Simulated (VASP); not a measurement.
# CaNi3: structure and properties in VASP, part 6 of 8

Aim: relax CaNi3 with LDA, compute its properties on that cell and hold them against experiment. The start is a computed cell from the Materials Project.

VASP 6.6.1; LDA, spin-polarised from a ferromagnetic start; plane waves and PAW (Ca_sv, Ni).

So far. Step 6 (Total and projected DOS (LDA)): The finer mesh and the other smearing move the Fermi level by +0.02 eV from the 5×5×5 run, a small shift, which tests the Fermi level alone. Of the states within 0.3 eV of the Fermi level, the largest shares in the PAW spheres are Ni d 86 %. The rest lies in smaller channels or between the spheres. Step 7 (Volume scan with LDA, volume scale 0.94): The pressure here is 10.23 GPa.

**8. Volume scan with LDA, volume scale 0.96**

The input, INCAR:

```
SYSTEM = CaNi3
PREC = Accurate
ENCUT = 400
EDIFF = 1E-06
NELM = 100
ISMEAR = 1
SIGMA = 0.2
LREAL = .FALSE.
ALGO = Normal
GGA = CA
NBANDS = 81
ISPIN = 2
MAGMOM = -0.007 -0.007 -0.005 0.091 0.091 0.091 0.091 0.091 0.091 0.157 0.157 0.034
LASPH = .TRUE.
LMAXMIX = 4
LORBIT = 11
LWAVE = .FALSE.
LCHARG = .FALSE.
KPAR = 8
ISIF = 2
```

The input, POSCAR:

```
CaNi3
1.0
    2.3900656605      4.1397151574      0.0000000000
   -2.3900656605      4.1397151574      0.0000000000
    0.0000000000     -2.7598101049      7.7270617494
Ca Ni
3 9
Direct
    0.8598025900      0.8598025900      0.5794077702
    0.1401974100      0.1401974100      0.4205922298
    0.0000000000      0.0000000000      0.0000000000
    0.9178248805      0.4194099761      0.7566448327
    0.4194099761      0.4194099761      0.7566448327
    0.4194099761      0.9178248805      0.7566448327
    0.0821751195      0.5805900239      0.2433551673
    0.5805900239      0.5805900239      0.2433551673
    0.5805900239      0.0821751195      0.2433551673
    0.6675142005      0.6675142005      0.0025426017
    0.3324857995      0.3324857995      0.9974573983
    0.5000000000      0.5000000000      0.5000000000
```

The input, KPOINTS:

```
Automatic mesh
0
Gamma
5 5 5
0 0 0
```

PAW data sets: Ca_sv and Ni (LDA family, release 64).

Command:

```sh
> mpirun -np 8 vasp_std
```

Log:

```text
[... set-up lines as in an earlier step ...]
 entering main loop
       N       E                     dE             d eps       ncg     rms          rms(c)
DAV:   1     0.102790341135E+04    0.10279E+04   -0.43243E+04  6156   0.162E+03
DAV:   2     0.275517751710E+02   -0.10004E+04   -0.95811E+03  6156   0.417E+02
DAV:   3    -0.764004174848E+02   -0.10395E+03   -0.92828E+02  7035   0.155E+02
DAV:   4    -0.850033218189E+02   -0.86029E+01   -0.84243E+01 10240   0.364E+01
DAV:   5    -0.854338189307E+02   -0.43050E+00   -0.42948E+00  9776   0.691E+00    0.429E+01
DAV:   6    -0.117013174911E+03   -0.31579E+02   -0.33422E+02  7388   0.181E+02    0.697E+01
DAV:   7    -0.743600603167E+02    0.42653E+02   -0.13311E+02  7099   0.981E+01    0.211E+01
DAV:   8    -0.716612211031E+02    0.26988E+01   -0.26932E+01  8494   0.573E+01    0.317E+01
DAV:   9    -0.686963818468E+02    0.29648E+01   -0.57192E+01  8422   0.388E+01    0.842E+00
DAV:  10    -0.683849858886E+02    0.31140E+00   -0.42117E+00  9014   0.226E+01    0.717E+00
DAV:  11    -0.681106979410E+02    0.27429E+00   -0.14981E+00  8953   0.167E+01    0.354E+00
DAV:  12    -0.680090462633E+02    0.10165E+00   -0.33554E-01  8727   0.519E+00    0.125E+00
DAV:  13    -0.679973269992E+02    0.11719E-01   -0.11314E-01  8571   0.234E+00    0.684E-01
DAV:  15    -0.679993413644E+02    0.75233E-03   -0.36942E-03  8982   0.321E-01    0.338E-01
DAV:  16    -0.679984040346E+02    0.93733E-03   -0.18154E-03  9170   0.432E-01    0.988E-02
DAV:  17    -0.679984278996E+02   -0.23865E-04   -0.57575E-04  7527   0.152E-01    0.766E-02
DAV:  18    -0.679984440051E+02   -0.16105E-04   -0.86627E-05  9096   0.790E-02    0.837E-02
DAV:  19    -0.679984130518E+02    0.30953E-04   -0.36188E-05  7343   0.893E-02    0.476E-02
DAV:  20    -0.679983964730E+02    0.16579E-04   -0.28532E-05  9660   0.619E-02    0.131E-02
DAV:  21    -0.679983972614E+02   -0.78840E-06   -0.96886E-06  6933   0.185E-02
   1 F= -.67998397E+02 E0= -.67993635E+02  d E =-.142872E-01  mag=     0.1365
```

The job ended after 53 s (8 MPI ranks of Intel Xeon 6975P-C (Granite Rapids), shared host; peak memory 2.9 GiB; 7 min of CPU time).

From OUTCAR (step 8):

```text
   ENCUT  =  400.0 eV  29.40 Ry    5.42 a.u.   7.80  7.80 13.38*2*pi/ulx,y,z

   NELECT =     120.0000    total number of electrons

 E-fermi :   7.7201

 spin component 1
 k-point     1 :       0.0000    0.0000    0.0000
  band No.  band energies     occupation
    ...
     54       7.1279      1.00012
     55       7.2342      1.00158
     56       7.2342      1.00158
     57       7.6681      0.71204
     58       7.6681      0.71204
     59       7.9584     -0.03528
     60       7.9586     -0.03529
     61       8.6173     -0.00000
     62       8.7704     -0.00000
     63       9.1061     -0.00000
    ...

 k-point     2 :       0.2000    0.0000    0.0000
  band No.  band energies     occupation
    ...
     56       7.2598      1.00268
     57       7.3557      1.01360
     58       7.5215      1.02437
     59       7.5904      0.94054
     60       7.6942      0.60846
     61       7.7814      0.25358
     62       7.8016      0.18472
     63       9.1597     -0.00000
     64       9.2847     -0.00000
     65       9.3390     -0.00000
    ...

  Total        5.8723319      5.8723319      6.3183593      0.0000000      0.0000000     -0.0000000
  in kB       61.5313592     61.5313592     66.2049150      0.0000000      0.0000000     -0.0000000
  external PRESSURE =      63.0892111 kB  Pullay stress =       0.0000000 kB

 POSITION                                       TOTAL-FORCE (eV/Angst)
 -----------------------------------------------------------------------------------
      0.00000      5.51962      4.47712        -0.000000     -0.000000     -0.034355
      0.00000      0.00000      3.24994        -0.000000      0.000000      0.034355
      0.00000      0.00000      0.00000        -0.000000     -0.000000      0.000000
      1.19124      3.44758      5.84664         0.051853      0.029937     -0.097854
      0.00000      1.38428      5.84664        -0.000000     -0.059874     -0.097854
     -1.19124      3.44758      5.84664        -0.051853      0.029937     -0.097854
     -1.19124      2.07204      1.88042        -0.051853     -0.029937      0.097854
      0.00000      4.13534      1.88042        -0.000000      0.059874      0.097854
      1.19124      2.07204      1.88042         0.051853     -0.029937      0.097854
      0.00000      5.51962      0.01965        -0.000000     -0.000000     -0.027239
      0.00000      0.00000      7.70741        -0.000000      0.000000      0.027239
      0.00000      2.75981      3.86353        -0.000000     -0.000000      0.000000
 -----------------------------------------------------------------------------------
    total drift:                                0.000000      0.000000      0.000000

  FREE ENERGIE OF THE ION-ELECTRON SYSTEM (eV)
  ---------------------------------------------------
  free  energy   TOTEN  =       -67.9983972614 eV

  energy  without entropy=      -67.9841100426  energy(sigma->0) =      -67.99363486

 magnetization (x)
# of ion       s       p       d       tot
------------------------------------------
    1       -0.000  -0.000  -0.001  -0.001
    2       -0.000  -0.000  -0.001  -0.001
    3       -0.000  -0.000  -0.001  -0.001
    4       -0.000  -0.000   0.015   0.014
    5       -0.000  -0.000   0.015   0.014
    6       -0.000  -0.000   0.015   0.014
    7       -0.000  -0.000   0.015   0.014
    8       -0.000  -0.000   0.015   0.014
    9       -0.000  -0.000   0.015   0.014
   10        0.000  -0.000   0.026   0.026
   11        0.000  -0.000   0.026   0.026
   12       -0.000  -0.001   0.006   0.005
--------------------------------------------------
tot         -0.001  -0.005   0.145   0.140

[... 3 parts as in an earlier step ...]

[... 18 further parts left out ...]
```

This step gave:

```
SCF cycles                                        : 21
free energy (TOTEN)                               : -67.9984 eV
energy at zero smearing                           : -67.9936 eV
Fermi energy                                      : 7.720 eV
pressure                                          : 6.309 GPa
moment of the cell, from the last line of the log : 0.1365 μB
```

Force by atom:

| atom | x (eV/Å) | y (eV/Å) | z (eV/Å) | size |
| --- | --- | --- | --- | --- |
| Ca1 | 0.000 | 0.000 | -0.034 | 0.034 |
| Ca2 | 0.000 | 0.000 | 0.034 | 0.034 |
| Ca3 | 0.000 | 0.000 | 0.000 | 0.000 |
| Ni4 | 0.052 | 0.030 | -0.098 | 0.115 |
| Ni5 | 0.000 | -0.060 | -0.098 | 0.115 |
| Ni6 | -0.052 | 0.030 | -0.098 | 0.115 |
| Ni7 | -0.052 | -0.030 | 0.098 | 0.115 |
| Ni8 | 0.000 | 0.060 | 0.098 | 0.115 |
| Ni9 | 0.052 | -0.030 | 0.098 | 0.115 |
| Ni10 | 0.000 | 0.000 | -0.027 | 0.027 |
| Ni11 | 0.000 | 0.000 | 0.027 | 0.027 |
| Ni12 | 0.000 | 0.000 | 0.000 | 0.000 |

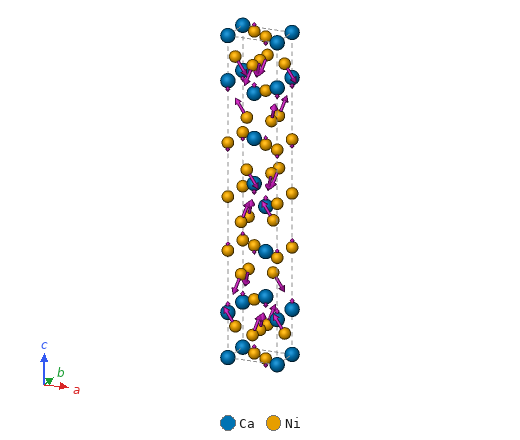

Force as arrows, the longest 0.115 eV/Å. Some periodic images of atoms are drawn too.

The pressure falls from 10.23 to 6.31 GPa.

**9. Volume scan with LDA, volume scale 0.98**

INCAR is that of step 8.

Changes to POSCAR since step 8:

```diff
@@ -2,5 +2,5 @@
 1.0
-    2.3900656605      4.1397151574      0.0000000000
-   -2.3900656605      4.1397151574      0.0000000000
-    0.0000000000     -2.7598101049      7.7270617494
+    2.4065493929      4.1682658193      0.0000000000
+   -2.4065493929      4.1682658193      0.0000000000
+    0.0000000000     -2.7788438795      7.7803535145
 Ca Ni
```

KPOINTS is that of step 8.

Command:

```sh
> mpirun -np 8 vasp_std
```

Log:

```text
[... set-up lines as in an earlier step ...]
 entering main loop
       N       E                     dE             d eps       ncg     rms          rms(c)
DAV:   1     0.102922432465E+04    0.10292E+04   -0.43169E+04  6156   0.161E+03
DAV:   2     0.267687008719E+02   -0.10025E+04   -0.96021E+03  6156   0.416E+02
DAV:   3    -0.766810794822E+02   -0.10345E+03   -0.92604E+02  7082   0.155E+02
DAV:   4    -0.849410089195E+02   -0.82599E+01   -0.80906E+01 10124   0.357E+01
[...]
DAV:  20    -0.681002411640E+02    0.11681E-04   -0.26135E-05  9548   0.556E-02    0.126E-02
DAV:  21    -0.681002422085E+02   -0.10445E-05   -0.10339E-05  6290   0.217E-02    0.966E-03
DAV:  22    -0.681002422134E+02   -0.49222E-08   -0.43611E-07  3307   0.423E-03
   1 F= -.68100242E+02 E0= -.68095052E+02  d E =-.155691E-01  mag=     0.2145
```

Wall time 56 s (8 MPI ranks); peak memory 2.9 GiB.

Parts of OUTCAR (step 9):

```text
  Total        2.8514341      2.8514341      3.0508226      0.0000000      0.0000000      0.0000000
  in kB       29.2680915     29.2680915     31.3146836      0.0000000      0.0000000      0.0000000
  external PRESSURE =      29.9502889 kB  Pullay stress =       0.0000000 kB

 POSITION                                       TOTAL-FORCE (eV/Angst)
 -----------------------------------------------------------------------------------
      0.00000      5.55769      4.50800        -0.000000     -0.000000     -0.015621
      0.00000      0.00000      3.27236        -0.000000      0.000000      0.015621
      0.00000      0.00000      0.00000        -0.000000     -0.000000      0.000000
      1.19946      3.47135      5.88696         0.028558      0.016488     -0.050259
      0.00000      1.39383      5.88696        -0.000000     -0.032976     -0.050259
     -1.19946      3.47135      5.88696        -0.028558      0.016488     -0.050259
     -1.19946      2.08634      1.89339        -0.028558     -0.016488      0.050259
      0.00000      4.16386      1.89339        -0.000000      0.032976      0.050259
      1.19946      2.08634      1.89339         0.028558     -0.016488      0.050259
      0.00000      5.55769      0.01978        -0.000000     -0.000000     -0.011806
      0.00000      0.00000      7.76057        -0.000000      0.000000      0.011806
      0.00000      2.77884      3.89018        -0.000000     -0.000000      0.000000
 -----------------------------------------------------------------------------------
    total drift:                                0.000000      0.000000      0.000000

  FREE ENERGIE OF THE ION-ELECTRON SYSTEM (eV)
  ---------------------------------------------------
  free  energy   TOTEN  =       -68.1002422134 eV

  energy  without entropy=      -68.0846730691  energy(sigma->0) =      -68.09505250

 magnetization (x)
# of ion       s       p       d       tot
------------------------------------------
    1       -0.000  -0.000  -0.001  -0.002
    2       -0.000  -0.000  -0.001  -0.002
    3       -0.000  -0.000  -0.001  -0.001
    4       -0.000  -0.001   0.024   0.023
    5       -0.000  -0.001   0.024   0.023
    6       -0.000  -0.001   0.024   0.023
    7       -0.000  -0.001   0.024   0.023
    8       -0.000  -0.001   0.024   0.023
    9       -0.000  -0.001   0.024   0.023
   10        0.000  -0.001   0.042   0.041
   11        0.000  -0.001   0.042   0.041
   12       -0.000  -0.001   0.009   0.008
--------------------------------------------------
tot         -0.001  -0.007   0.232   0.224

[... 1 part as in an earlier step ...]

[... 2 further parts left out ...]
[key lines of the parts left out:]
E-fermi :   7.4811
```

The pressure falls from 6.31 to 3.00 GPa.

The run ends at a pressure of 3.00 GPa, with forces up to 0.060 eV/Å.

**10. Volume scan with LDA, volume scale 1**

INCAR is that of step 9.

Changes to POSCAR since step 9:

```diff
@@ -2,5 +2,5 @@
 1.0
-    2.4065493929      4.1682658193      0.0000000000
-   -2.4065493929      4.1682658193      0.0000000000
-    0.0000000000     -2.7788438795      7.7803535145
+    2.4228103550      4.1964306319      0.0000000000
+   -2.4228103550      4.1964306319      0.0000000000
+    0.0000000000     -2.7976204212      7.8329250654
 Ca Ni
```

KPOINTS is that of step 9.

Command:

```sh
> mpirun -np 8 vasp_std
```

Log:

```text
[... set-up lines as in an earlier step ...]
 entering main loop
       N       E                     dE             d eps       ncg     rms          rms(c)
DAV:   1     0.102622973747E+04    0.10262E+04   -0.43387E+04  6156   0.160E+03
DAV:   2     0.257899834953E+02   -0.10004E+04   -0.95932E+03  6156   0.414E+02
DAV:   3    -0.766386726333E+02   -0.10243E+03   -0.91468E+02  7093   0.153E+02
DAV:   4    -0.847861238577E+02   -0.81475E+01   -0.79663E+01 10206   0.353E+01
[...]
DAV:  27    -0.681390788009E+02   -0.29157E-05   -0.59433E-05  8715   0.466E-02    0.110E-02
DAV:  28    -0.681390795387E+02   -0.73783E-06   -0.18776E-05  7131   0.371E-02    0.623E-03
DAV:  29    -0.681390792757E+02    0.26299E-06   -0.12554E-06  3173   0.104E-02
   1 F= -.68139079E+02 E0= -.68133242E+02  d E =-.175114E-01  mag=     0.0019
```

Wall time 80 s (8 MPI ranks); peak memory 2.9 GiB; 11 min of CPU time.

From OUTCAR (step 10):

```text
  Total        0.0237055      0.0237055     -0.0131414      0.0000000     -0.0000000      0.0000000
  in kB        0.2384546      0.2384546     -0.1321899      0.0000000     -0.0000000      0.0000000
  external PRESSURE =       0.1149064 kB  Pullay stress =       0.0000000 kB

 POSITION                                       TOTAL-FORCE (eV/Angst)
 -----------------------------------------------------------------------------------
      0.00000      5.59524      4.53846         0.000000      0.000000      0.001552
      0.00000      0.00000      3.29447         0.000000     -0.000000     -0.001552
      0.00000      0.00000      0.00000         0.000000      0.000000      0.000000
      1.20756      3.49481      5.92674         0.008041      0.004643     -0.007213
      0.00000      1.40324      5.92674         0.000000     -0.009285     -0.007213
     -1.20756      3.49481      5.92674        -0.008041      0.004643     -0.007213
     -1.20756      2.10043      1.90618        -0.008041     -0.004643      0.007213
      0.00000      4.19200      1.90618         0.000000      0.009285      0.007213
      1.20756      2.10043      1.90618         0.008041     -0.004643      0.007213
      0.00000      5.59524      0.01992         0.000000      0.000000      0.002509
      0.00000      0.00000      7.81301         0.000000     -0.000000     -0.002509
      0.00000      2.79762      3.91646        -0.000000      0.000000      0.000000
 -----------------------------------------------------------------------------------
    total drift:                                0.000000      0.000000      0.000000

  FREE ENERGIE OF THE ION-ELECTRON SYSTEM (eV)
  ---------------------------------------------------
  free  energy   TOTEN  =       -68.1390792757 eV

  energy  without entropy=      -68.1215678497  energy(sigma->0) =      -68.13324213

 magnetization (x)
# of ion       s       p       d       tot
------------------------------------------
    1       -0.000  -0.000  -0.000  -0.000
    2       -0.000  -0.000  -0.000  -0.000
    3       -0.000  -0.000  -0.000  -0.000
    4       -0.000  -0.000   0.001   0.001
    5       -0.000  -0.000   0.001   0.001
    6       -0.000  -0.000   0.001   0.001
    7       -0.000  -0.000   0.001   0.001
    8       -0.000  -0.000   0.001   0.001
    9       -0.000  -0.000   0.001   0.001
   10        0.000  -0.000   0.002   0.002
   11        0.000  -0.000   0.002   0.002
   12       -0.000  -0.000   0.000   0.000
--------------------------------------------------
tot         -0.000  -0.000   0.010   0.010

[... 2 parts as in an earlier step ...]

[... 1 further part left out ...]
[key lines of the parts left out:]
E-fermi :   7.2521
```

Spin moment in the PAW sphere by atom:

| atom | spin moment in the PAW sphere (μB) |
| --- | --- |
| Ca1 | 0.0000 |
| Ca2 | 0.0000 |
| Ca3 | 0.0000 |
| Ni4 | 0.0010 |
| Ni5 | 0.0010 |
| Ni6 | 0.0010 |
| Ni7 | 0.0010 |
| Ni8 | 0.0010 |
| Ni9 | 0.0010 |
| Ni10 | 0.0020 |
| Ni11 | 0.0020 |
| Ni12 | 0.0000 |

The pressure falls from 3.00 to 0.01 GPa.

The run ends at a pressure of 0.01 GPa, with forces up to 0.012 eV/Å.

**11. Volume scan with LDA, volume scale 1.02**

INCAR is that of step 10.

Changes to POSCAR since step 10:

```diff
@@ -2,5 +2,5 @@
 1.0
-    2.4228103550      4.1964306319      0.0000000000
-   -2.4228103550      4.1964306319      0.0000000000
-    0.0000000000     -2.7976204212      7.8329250654
+    2.4388559243      4.2242223732      0.0000000000
+   -2.4388559243      4.2242223732      0.0000000000
+    0.0000000000     -2.8161482487      7.8848002531
 Ca Ni
```

KPOINTS is that of step 10.

Command:

```sh
> mpirun -np 8 vasp_std
```

Log:

```text
[... set-up lines as in an earlier step ...]
 entering main loop
       N       E                     dE             d eps       ncg     rms          rms(c)
DAV:   1     0.101868023796E+04    0.10187E+04   -0.43399E+04  6156   0.159E+03
DAV:   2     0.240275153503E+02   -0.99465E+03   -0.95352E+03  6156   0.412E+02
DAV:   3    -0.766878530651E+02   -0.10072E+03   -0.90042E+02  7172   0.152E+02
DAV:   4    -0.845668296527E+02   -0.78790E+01   -0.77169E+01 10111   0.347E+01
[...]
DAV:  25    -0.681207325187E+02    0.11414E-04   -0.88798E-05  8325   0.765E-02    0.203E-02
DAV:  26    -0.681207327160E+02   -0.19725E-06   -0.19630E-05  7675   0.275E-02    0.964E-03
DAV:  27    -0.681207329267E+02   -0.21075E-06   -0.21744E-06  3926   0.142E-02
   1 F= -.68120733E+02 E0= -.68114497E+02  d E =-.187083E-01  mag=    -0.0045
```

Wall time 70 s (8 MPI ranks); peak memory 2.9 GiB; 9.1 min of CPU time.

OUTCAR, selected parts (step 11):

```text
  Total       -2.5268950     -2.5268950     -2.7765674      0.0000000     -0.0000000      0.0000000
  in kB      -24.9197779    -24.9197779    -27.3820020      0.0000000     -0.0000000      0.0000000
  external PRESSURE =     -25.7405193 kB  Pullay stress =       0.0000000 kB

 POSITION                                       TOTAL-FORCE (eV/Angst)
 -----------------------------------------------------------------------------------
      0.00000      5.63230      4.56851        -0.000000      0.000000      0.017516
      0.00000      0.00000      3.31629        -0.000000     -0.000000     -0.017516
      0.00000      0.00000      0.00000        -0.000000      0.000000      0.000000
      1.21556      3.51795      5.96599        -0.010833     -0.006255      0.030648
      0.00000      1.41254      5.96599        -0.000000      0.012509      0.030648
     -1.21556      3.51795      5.96599         0.010833     -0.006255      0.030648
     -1.21556      2.11434      1.91881         0.010833      0.006255     -0.030648
      0.00000      4.21976      1.91881        -0.000000     -0.012509     -0.030648
      1.21556      2.11434      1.91881        -0.010833      0.006255     -0.030648
      0.00000      5.63230      0.02005        -0.000000      0.000000      0.016440
      0.00000      0.00000      7.86475        -0.000000     -0.000000     -0.016440
      0.00000      2.81615      3.94240        -0.000000      0.000000      0.000000
 -----------------------------------------------------------------------------------
    total drift:                                0.000000      0.000000      0.000000

  FREE ENERGIE OF THE ION-ELECTRON SYSTEM (eV)
  ---------------------------------------------------
  free  energy   TOTEN  =       -68.1207329267 eV

  energy  without entropy=      -68.1020246444  energy(sigma->0) =      -68.11449683

 magnetization (x)
# of ion       s       p       d       tot
------------------------------------------
    1        0.000  -0.000  -0.000  -0.000
    2        0.000  -0.000  -0.000  -0.000
    3        0.000  -0.000  -0.000  -0.000
    4       -0.000  -0.000   0.000   0.000
    5       -0.000  -0.000   0.000   0.000
    6       -0.000  -0.000   0.000   0.000
    7       -0.000  -0.000   0.000   0.000
    8       -0.000  -0.000   0.000   0.000
    9       -0.000  -0.000   0.000   0.000
   10       -0.000  -0.000   0.000   0.000
   11       -0.000  -0.000   0.000   0.000
   12       -0.000  -0.000   0.000   0.000
--------------------------------------------------
tot         -0.000  -0.000   0.001   0.001

[... 1 part as in an earlier step ...]

[... 2 further parts left out ...]
[key lines of the parts left out:]
E-fermi :   7.0323
```

The pressure falls from 0.01 to -2.57 GPa.

The run ends at a pressure of -2.57 GPa, with forces up to 0.033 eV/Å.

(Part 6 of 8 ends here.)

[Lines on the potential files, build, host, timing and source positions are cut from VASP's logs without a mark.]

[Logs are printed without paths, hosts, clocks, repeated set-up lines and the standing remarks that a program may print on its own settings, such as how far it seeks lower states.]

[Hosts, paths, dates, database ids (printed as entryN), source tags and the programs' standing remarks are cut or masked in the printed files.]

[A measured line is paired with the nearest computed mode of its activity, which favours agreement.]

[In band tables of VASP the shares of atoms and orbitals are scaled to a sum of 1 inside the atoms' spheres.]
